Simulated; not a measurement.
# Charge states of V_O(2) in K₂MoO₄

An O vacancy (V_O(2)) in K₂MoO₄ (C2/m), in a supercell of 56 atoms. The energies are r²SCAN results of an electronic-structure code, at geometries from PBEsol. The number in brackets tells inequivalent sites apart, in the order of the run's input. Formation energies are given with chemical potentials of the pure elements. For O this is the O-rich limit, where the defect costs the most; other conditions shift all charge states alike. The solid line is the lowest formation energy, dotted lines continue each charge state, and the slope is the charge.

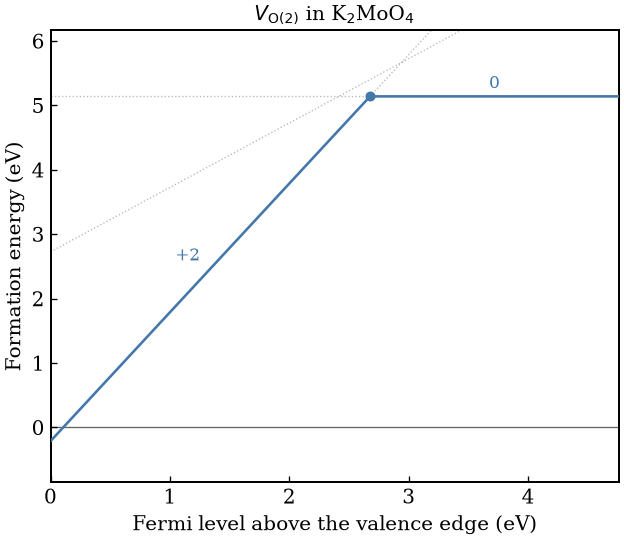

## Questions

1. Which charge state is the lowest with the Fermi level 3.8 eV above the valence edge, and what does the defect cost there?
2. Where is the level ε(+2/0)?
3. Does it act as a donor or an acceptor when the Fermi level is in the middle of the gap?

## Answers

1. 0, at 5.14 eV.
2. 2.68 eV above the valence edge, which is 2.08 eV below the conduction edge.
3. As a donor: it is positively charged.

Where a line runs below zero the crystal would take up the defect until the Fermi level has moved. Charge states from +2 to −1 were run. In charge state −1 carriers would sit in a band of the host, so it is left out. Charged states carry corrections for the periodic images and the potential's zero, of up to 0.75 eV. The gap is 4.76 eV in r²SCAN, as a rule still less than the measured one. The host's structure is taken as given; whether K₂MoO₄ has it at room conditions isn't tested.

Values given without a source come from calculations.

Wall times in the study that this comes from, which may hold more runs than are used here, all on 4 threads of Arm Neoverse V1, shared host:

| run | level | formula | atoms | charge | k-mesh | cutoff | wall time |
| --- | --- | --- | --- | --- | --- | --- | --- |
| SCF and fields at the nuclei | r2SCAN, spin-polarised | K16Mo8O31 | 55 | -1 | 1×1×1 | 500 eV | 4.3 min |
| SCF | r2SCAN | K16Mo8O31 | 55 | 0 | 1×1×1 | 500 eV | 45 s |
| SCF and fields at the nuclei | r2SCAN, spin-polarised | K16Mo8O31 | 55 | +1 | 1×1×1 | 500 eV | 2.3 min |
| SCF | r2SCAN | K16Mo8O31 | 55 | +2 | 1×1×1 | 500 eV | 52 s |
| SCF | r2SCAN | K2MoO4 | 28 | 0 | 1×1×2 | 500 eV | 12 s |
| SCF and bands | r2SCAN | K2MoO4 | 14 | 0 | 5×5×4 | 500 eV | 83 s |
| place-levels (post-processing) | r2SCAN | K16Mo8O31 | 55 | 0 | – | – | 0.31 s |

Each time is that of one step. Some steps read the files of earlier runs, which need not all be listed here.
